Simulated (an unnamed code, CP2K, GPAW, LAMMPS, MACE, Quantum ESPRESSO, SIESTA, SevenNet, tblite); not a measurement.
# tblite on ionic liquid ethylpyridinium dicyanamide with Li salt at 400 K (98 atoms): settings against a plane-wave reference

Aim: run ionic liquid ethylpyridinium dicyanamide with Li salt at 400 K (98 atoms) in tblite and see how near its forces come to a plane-wave reference.

Program: tblite 0.8.0. Level of theory: the method is named at each step. Results are calculated unless marked as measured.

**1. Set-up**

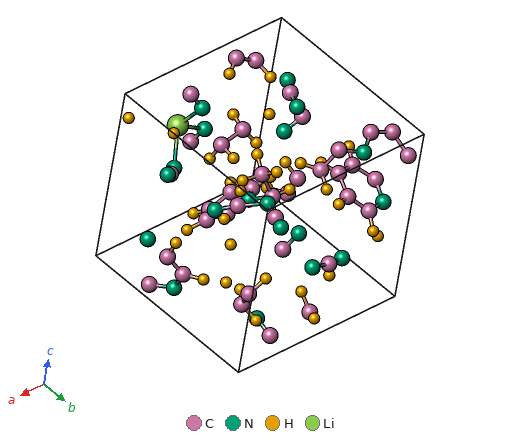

The starting structure, seen from a free direction (carbon pink, nitrogen teal, hydrogen orange, lithium green). Bonds to atoms that aren't drawn are left out. Some periodic images of atoms are drawn too.

The cell holds 98 atoms: 38 C, 19 N, 40 H and 1 Li. Cell: a = 10.520 Å, b = 10.520 Å, c = 10.520 Å, α = 90.0°, β = 90.0°, γ = 90.0°. 4 ethylpyridinium, 5 dicyanamide, 1 Li+ placed at random, at 1.1 g/cm³; overlaps pushed apart, then 10 ps at 700 K with Joung-Cheatham ions (J. Phys. Chem. B 112, 9020 (2008)); MMFF94 bonds, angles, torsions, charges and radii (Halgren, J. Comput. Chem. 17, 490 (1996)) in harmonic and 12-6 forms; charges of ions scaled by 0.8. Snapshot after 30 ps at 400 K and fixed volume.

The yardstick, on the same geometry:

```
method                                           : Kohn-Sham DFT, PBE, PAW, plane waves (unnamed code); cutoff 420 eV, Γ point, fermi-dirac smearing of 0.05 eV; PAW set soft_2
r.m.s. force component                           : 1.687 eV/Å
longest force                                    : 9.652 eV/Å
pressure                                         : 0.7686 GPa
gap (highest filled to lowest empty level) : 1.781 eV
SCF cycles                                       : 11
time                                             : 5.9 s on 8 threads of Arm Neoverse V2, shared host
CPU time                                         : 41 s
```

**2. GFN1-xTB**

Method: GFN1-xTB tight binding, diagonalisation.

The input, run.py:

```python
import numpy as np
from ase.io import read
from tblite.ase import TBLite

atoms = read("structure.xyz")
atoms.calc = TBLite(method="GFN1-xTB", electronic_temperature=580, accuracy=1.0, max_iterations=250, mixer_damping=0.4, verbosity=1)
energy = atoms.get_potential_energy()
forces = atoms.get_forces()
print(f"energy {energy:.6f} eV")
print("forces (eV/A)")
for i, (a, f) in enumerate(zip(atoms, forces)):
    print(f"{i:4d} {a.symbol:2s} {f[0]:10.5f} {f[1]:10.5f} {f[2]:10.5f}")
stress = -atoms.get_stress(voigt=False) * 160.21766
print("stress (GPa, compression positive)")
for row in stress:
    print(" ".join(f"{x:10.4f}" for x in row))
print("charges (e)")
print(np.array2string(atoms.get_charges(), precision=4, suppress_small=True, max_line_width=110, threshold=100000))
```

The input, structure.xyz:

```xyz
98
Lattice="10.51987 0.00000 0.00000 0.00000 10.51987 0.00000 0.00000 0.00000 10.51987" Properties=species:S:1:pos:R:3 pbc="T T T"
C 5.06090 8.70730 9.27747
C 4.39962 9.06655 0.00158
N 3.05560 9.53027 10.05626
C 1.94881 8.77462 10.30537
C 0.66938 9.04625 9.92203
C 0.48886 10.17387 9.11442
C 1.65940 0.29140 8.72623
C 2.87382 0.07343 9.29283
H 4.49914 8.07768 8.58989
H 5.42257 9.63010 8.83974
H 5.70556 7.89727 9.42801
H 4.37458 8.26978 0.73997
H 4.93287 9.88794 0.42953
H 2.11313 7.90368 0.47287
H 10.33199 8.38065 10.14115
H 10.03511 0.09468 8.78283
H 1.44732 1.24587 8.24295
H 3.78821 0.61078 9.09127
C 9.88184 9.37910 3.29840
C 10.24888 10.03133 4.62096
N 0.51305 9.12841 5.36829
C 0.04734 7.95071 5.76962
C 0.91323 7.05852 6.45962
C 2.19718 7.39379 6.76470
C 2.66311 8.66122 6.39166
C 1.80205 9.44127 5.61729
H 9.50165 10.16283 2.64101
H 0.25279 8.94536 2.89454
H 9.23992 8.55308 3.37214
H 0.16274 0.47750 4.67408
H 9.28852 10.11507 5.22238
H 9.49976 7.65184 5.75816
H 0.44204 6.21451 6.84023
H 2.86477 6.72725 7.29143
H 3.66197 9.04509 6.63425
H 2.18929 10.27707 5.08415
C 7.03074 4.94129 10.11107
C 8.50531 5.03134 9.87479
N 9.22172 4.26549 0.38166
C 9.83092 3.16764 0.09510
C 0.16769 2.58073 1.04368
C 0.14339 3.02446 2.32920
C 9.95138 4.12779 2.63186
C 9.29115 4.74509 1.63689
H 6.78195 3.93885 10.25351
H 6.84728 5.47843 0.48612
H 6.44573 5.45150 9.34827
H 8.69636 4.60328 8.75821
H 8.69783 6.13245 9.89425
H 9.66103 2.84015 9.59528
H 0.65065 1.59997 0.94426
H 0.51873 2.37938 3.08895
H 9.84113 4.40330 3.68995
H 8.82943 5.72176 1.78522
C 4.65978 4.63001 5.86598
C 4.11011 5.08215 4.50093
[... 38 atom lines left out ...]
N 7.79827 0.77489 0.36062
C 7.04253 1.20190 9.71762
N 6.44921 1.57514 8.80892
Li 6.76533 0.48770 7.04789
```

Started as:

```console
$ OMP_NUM_THREADS=1 python run.py > output.txt
```

The program printed:

```text
------------------------------------------------------------
  cycle        total energy    energy error   density error
------------------------------------------------------------
      1     -160.3706892673  -1.6273753E+02   6.9998362E-01
      2     -161.8350107830  -1.4643215E+00   4.0937135E-01
      3     -161.8686075226  -3.3596740E-02   2.4978908E-01
      4     -162.1275156635  -2.5890814E-01   7.5462565E-02
      5     -161.8701976954   2.5731797E-01   9.4931039E-02
      6     -162.2405864376  -3.7038874E-01   1.7701057E-02
      7     -162.2452276879  -4.6412503E-03   9.8008209E-03
      8     -162.2459872342  -7.5954637E-04   8.2680782E-03
      9     -162.2472931285  -1.3058943E-03   5.5621296E-03
     10     -162.2474601012  -1.6697271E-04   4.7444896E-03
     11     -162.2477946527  -3.3455147E-04   3.5512502E-03
     12     -162.2479725952  -1.7794256E-04   2.6610368E-03
     13     -162.2481360428  -1.6344757E-04   1.4776030E-03
     14     -162.2481951163  -5.9073529E-05   6.4066847E-04
     15     -162.2482083997  -1.3283336E-05   1.2034715E-04
     16     -162.2482086240  -2.2437388E-07   7.2590453E-05
     17     -162.2482088146  -1.9051600E-07   1.7965980E-05
------------------------------------------------------------
energy -4414.998642 eV
forces (eV/A)
   0 C     0.27763   -1.11634   -1.83090
   1 C    -1.61761    0.46107    0.43709
   2 N    -1.39920   -1.42105    1.44873
   3 C     0.96489   -1.84602    1.88646
   4 C    -1.04339    0.20802   -0.78776
   5 C    -0.41180   -0.10613   -0.17205
   6 C    -1.49159    2.23872    0.04666
   7 C     1.32601    0.05834   -0.50853
   8 H    -1.23916    0.87745   -0.38319
   9 H     0.51146   -0.39683   -0.53010
  10 H     2.52306   -0.37986    0.80434
  11 H    -0.61175   -0.12519   -0.00012
  12 H     0.16013    0.74712    0.53464
  13 H     0.03728    0.64887   -0.61106
  14 H     0.71473    0.44493    0.22346
  15 H     0.78261   -0.78945    0.31753
  16 H     0.63791   -0.08805   -0.41455
  17 H    -0.09531    0.58254   -0.23056
  18 C     1.16098    1.59685   -0.45543
  19 C    -3.25675   -0.57503    0.95199
  20 N     1.61830   -1.08540    0.71688
  21 C     0.19682   -1.54674    1.56191
  22 C    -1.34179    1.89904   -1.09863
  23 C     1.16134    0.78628    0.28105
[...]
90 C     2.54131    0.43123    2.06130
  91 N     2.53944    0.54791    0.33185
  92 N     0.27896   -2.87031    0.70395
  93 C    -0.98856    7.94642   -2.26730
  94 N    -1.83739   -2.67580   -2.43231
  95 C     3.48745   -3.01451    5.20381
  96 N    -0.69670    0.46332   -1.42253
  97 Li   -0.08091    0.40404   -0.15069
stress (GPa, compression positive)
   -4.4443    -0.1610    -0.8830
   -0.1610    -2.3733    -0.6707
   -0.8830    -0.6707    -2.6755
charges (e)
[-0.1147  0.0915 -0.0975  0.1163 -0.0234  0.0136 -0.0351  0.1382  0.0489  0.061   0.0811  0.0772  0.0644
  0.081   0.0687  0.0791  0.0792  0.0876 -0.0928  0.0723 -0.0623  0.1222 -0.0237  0.0124 -0.0183  0.1248
  0.0575  0.0414  0.0601  0.0593  0.0752  0.088   0.0791  0.0691  0.0806  0.0828 -0.0943  0.0748 -0.0701
  0.1597  0.0056  0.0213 -0.0052  0.1143  0.0509  0.0355  0.0717  0.0722  0.0583  0.0866  0.0571  0.0608
  0.0814  0.0696 -0.0935  0.0817 -0.0745  0.1385 -0.0086  0.0403 -0.0127  0.1405  0.0534  0.0461  0.0641
  0.0618  0.0701  0.0768  0.0573  0.0636  0.0699  0.0719 -0.5027  0.3099 -0.5136  0.3395 -0.4804 -0.4709
  0.3166 -0.4828  0.3246 -0.4066 -0.4084  0.3193 -0.5091  0.3003 -0.4231 -0.3862  0.3097 -0.4645  0.2823
 -0.4433 -0.4224  0.3199 -0.5499  0.3155 -0.3876  0.3719]
```

Banners, paths, timers and routine set-up lines are dropped from the logs unmarked, and long logs keep their key lines alone; longer cuts are marked.

Against the reference:

```yaml
r_m_s_force_component: 1.504 eV/Å
r_m_s_difference_of_force_components: 466.7 meV/Å
longest_difference_of_force_vectors: 1989 meV/Å
force_difference_over_r_m_s_force: 27.66 %
slope_of_forces_against_the_reference_s: 0.8589
correlation_of_force_components: 0.9637
pressure: -3.164 GPa
pressure_difference: -3.933 GPa
```

Length of the force difference by element (eV/Å):

| element | atoms | mean | most |
| --- | --- | --- | --- |
| C | 38 | 0.67 | 1.6 |
| H | 40 | 0.16 | 0.29 |
| Li | 1 | 0.11 | 0.11 |
| N | 19 | 1.3 | 2.0 |

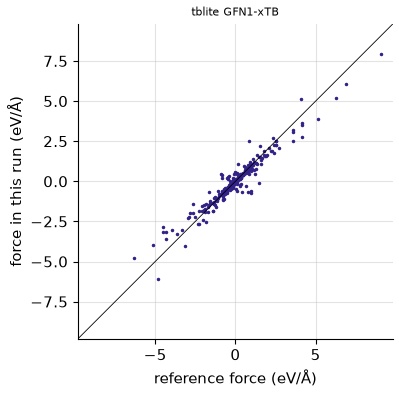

Force components against those of the reference; the line marks equality.

A closer look about C25, picked at random: 9 atoms, nearest first, numbered in the order of the input, with positions taken from that point.

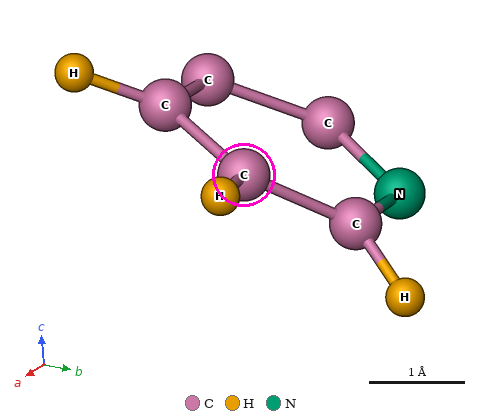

The atoms of the table, within 2.8 Å (arrows a, b, c point along x, y, z); some may hide others; the central atom is ringed.

| atom | x | y | z | distance (Å) | bonds | Mulliken charge (e) | Fx | Fy | Fz (eV/Å) |
| --- | --- | --- | --- | --- | --- | --- | --- | --- | --- |
| C25 | 0.00 | 0.00 | 0.00 | 0.00 | 3 | -0.02 | -0.71 | 0.07 | -0.72 |
| H35 | 1.00 | 0.38 | 0.24 | 1.10 | 1 | 0.08 | -0.42 | -0.28 | -0.26 |
| C26 | -0.86 | 0.78 | -0.77 | 1.40 | 3 | 0.12 | 0.78 | -0.51 | 0.39 |
| C24 | -0.47 | -1.27 | 0.37 | 1.40 | 3 | 0.01 | 1.16 | 0.79 | 0.28 |
| H36 | -0.47 | 1.62 | -1.31 | 2.13 | 1 | 0.08 | 0.12 | 0.89 | -0.02 |
| H34 | 0.20 | -1.93 | 0.90 | 2.14 | 1 | 0.07 | -0.08 | -0.14 | 0.18 |
| C23 | -1.75 | -1.60 | 0.07 | 2.37 | 3 | -0.02 | -1.34 | 1.90 | -1.10 |
| N21 | -2.15 | 0.47 | -1.02 | 2.43 | 3 | -0.06 | 1.62 | -1.09 | 0.72 |
| C22 | -2.62 | -0.71 | -0.62 | 2.78 | 3 | 0.12 | 0.20 | -1.55 | 1.56 |

Atoms are counted from 1 here, from 0 in the log.

Forces lie 28 % from the reference's.

Left out of this page: tblite IPEA1-xTB (killed or ended with an error).

**3. Results**

```json
{"force difference from the reference": "tblite GFN1-xTB, 28 %"}
```

**Reading.** Tight binding differs by 28 % (tblite GFN1-xTB); it is another model, with fitted parameters of its own, and the xTB methods hold dispersion. Its pressure misses by -3.9 GPa. Periodic xTB results under one method name differ between programs and library versions. The network of contacts between molecules at the start is that of the classical potential that made the cell, and needn't be the one that DFT or experiment would give. The reference's PBE has no dispersion term, which matters for the binding between molecules or layers. The density was typed from a rule of thumb and may lie off the real one at this temperature. The electronic-structure runs sample only Γ, in a cell whose shortest periodic width is 11 Å.

[Also dropped from logs without a mark: logging warnings of Python, and SIESTA's first energy breakdown and zero terms.]

[Logs are printed without paths, hosts, clocks, repeated set-up lines and the standing remarks that a program may print on its own settings, such as how far it seeks lower states.]

[Hosts, paths, dates, database ids (printed as entryN), source tags and the programs' standing remarks are cut or masked in the printed files.]

[The MMFF94 radii named for the starting cell were scaled by 0.96; in molecules described by MMFF94, hydrogen bound to N, O or S took a small fixed 12-6 site in their place.]

[This study's Quantum ESPRESSO runs used version 7.5.]
